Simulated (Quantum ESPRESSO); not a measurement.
# Which phonons couple to the electrons of Al

Al, cubic, space group Fm3̄m (No. 225), with a = 3.978 Å. Computed with LDA in Quantum ESPRESSO: phonons by linear response on 4 × 4 × 4 wavevectors and couplings interpolated to a 32 × 32 × 32 mesh.

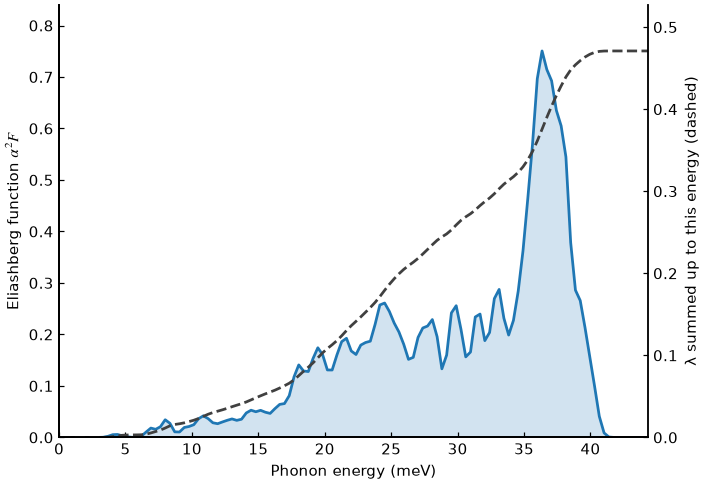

α²F counts the phonons at each energy, weighted by how strongly they scatter electrons at the Fermi level; λ is twice the integral of α²F(ω)/ω. The dashed line ends at λ = 0.47. Phonons under 28.1 meV supply half of it. The logarithmic mean of the phonon energies, weighted by the coupling, is 25.6 meV. With μ* = 0.1 for the Coulomb repulsion the Allen–Dynes formula turns these numbers into a superconducting transition near 3 K, an estimate that depends strongly on λ and μ*. The measured transition lies at 1.18 K.

Measured cost of this study's runs, whether or not they are used above (LDA, Al, 1 atom, cutoff 598.7 eV), all on 8 MPI ranks of Arm Neoverse N1, shared host:

| program | run | k-mesh | q-mesh | fine q-mesh | dense mesh | wall time |
| --- | --- | --- | --- | --- | --- | --- |
| Quantum ESPRESSO's pw.x | SCF | 16×16×16 | – | – | – | 2.5 s |
| Quantum ESPRESSO's ph.x | phonons by linear response | 16×16×16 | 4×4×4 | – | – | 4 min |
| Quantum ESPRESSO's epw.x | Eliashberg function and coupling | 12×12×12 | 4×4×4 | 16×16×16 | 32×32×32 | 11 min |

Each time is that of one step. Some steps read the files of earlier runs, which need not all be listed here.

[This study's Quantum ESPRESSO runs used version 7.5.]
